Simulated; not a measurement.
CeO₂

The calculation's input:

```
crystal:
  lattice:
    - [0.0, 2.70365, 2.70365]
    - [2.70365, 0.0, 2.70365]
    - [2.70365, 2.70365, 0.0]
  atoms:
    - { symbol: Ce, position: [0.0, 0.0, 0.0], spin: 1.0 }
    - { symbol: O, position: [0.75, 0.75, 0.75] }
    - { symbol: O, position: [0.25, 0.25, 0.25] }
hamiltonian:
  xc:
    exchange: r2scan
    correlation: r2scan
    exx: { coeff: inverse_dielectric }
  pseudopotentials: { kind: paw }
magnetization:
  spin_polarized: true
kpoints:
  mp_grid: { grid: [5, 5, 5] }
  band_path:
    path:
      - [[0.0, 0.0, 0.0], [0.5, 0.0, 0.5], [0.5, 0.25, 0.75], [0.375, 0.375, 0.75], [0.0, 0.0, 0.0], [0.5, 0.5, 0.5], [0.625, 0.25, 0.625], [0.5, 0.25, 0.75], [0.5, 0.5, 0.5], [0.375, 0.375, 0.75]]
      - [[0.625, 0.25, 0.625], [0.5, 0.0, 0.5]]
    npoints: 4
scf:
  occupations: { method: fermi_dirac, width: 0.05 }
  n_extra_bands: 7
output:
  forces: true
  stress: true
  eigenvalues: true
  fatbands: false
  write_density: true
  write_potential: true
  elf: true
  volumetric_format: npy
```

Launched as:

```sh
dft run input.yaml --threads 2 --pin off --max-ram 5632MiB --backend cpu --events-out ev --progress --plain --runs-dir out
```

Below, planes, directions and counts refer to the conventional cell (a = 5.41 Å, b = 5.41 Å, c = 5.41 Å, α = 90.00°, β = 90.00°, γ = 90.00°).

Space group Fm-3m; the SCF solution may not be the lowest one; no Hubbard U on the f states and no spin–orbit coupling; the program warned that a starting moment wasn't kept; spin-polarised, but the moments vanished.

Computed with Kohn-Sham DFT of a periodic cell, r2SCAN-EpsX, built-in PAW.

Core electrons are frozen (PAW), and the valence fields are smoothed inside the atomic spheres.

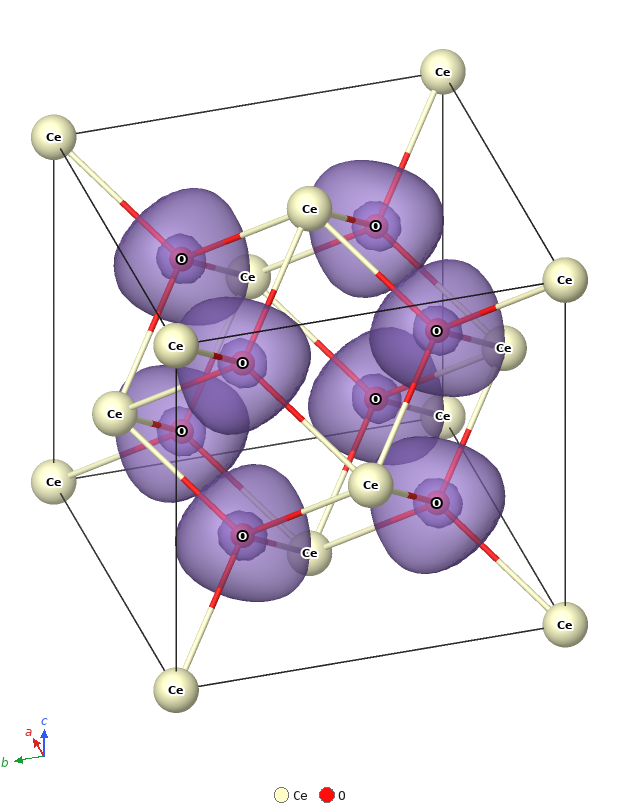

Figure 1. Isosurface of the electron localisation function at 0.65 (purple), seen at an oblique angle. Only the valence region is drawn (cores and ρ < 0.01 e/Å³ removed). Sticks mark near contacts.

Question: Identify the bonds, lone pairs and shells in this picture.

Answer: The surface consists of eight regions wrapped around O (the valence shell of each), counted in one cell of 12 atoms. Any copies at cell faces, edges or corners count once. Along the contacts the grid gives the following. Ce–O (2.34 Å): the ELF peaks at about 0.85 in the valence shell of O, 0.6 Å from its nucleus, and drops to about 0.20 between the two atoms; no localised pair shows between them.

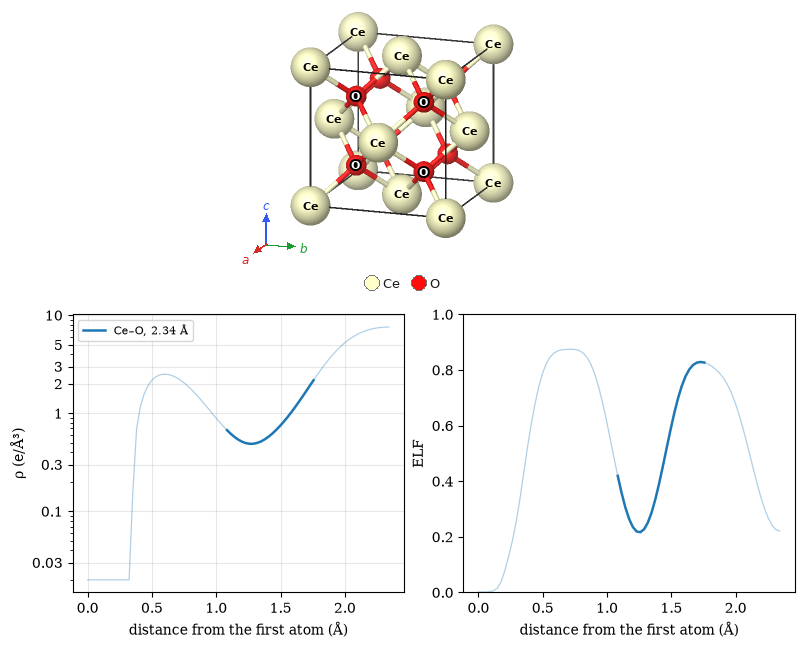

Figure 2. Valence electron density and electron localisation function along straight lines between neighbouring atoms. Thin, pale parts lie inside the atomic spheres. The structure is drawn too.

Question: What can be read from the curves?

Answer: Ce–O (2.34 Å): ρ at the midpoint is about 0.54 e/Å³; the ELF peaks at about 0.85 in the valence shell of O, 0.6 Å from its nucleus, and drops to about 0.20 between the two atoms (no shared electron pair shows on this line).

The r2SCAN-EpsX band structure behind this (3 atoms in its input) took 6.2 min of wall time on 2 threads of Intel Xeon at 2.6 GHz (Ice Lake), with a peak memory of 1.4 GiB. The host was shared, and the program was a development build.
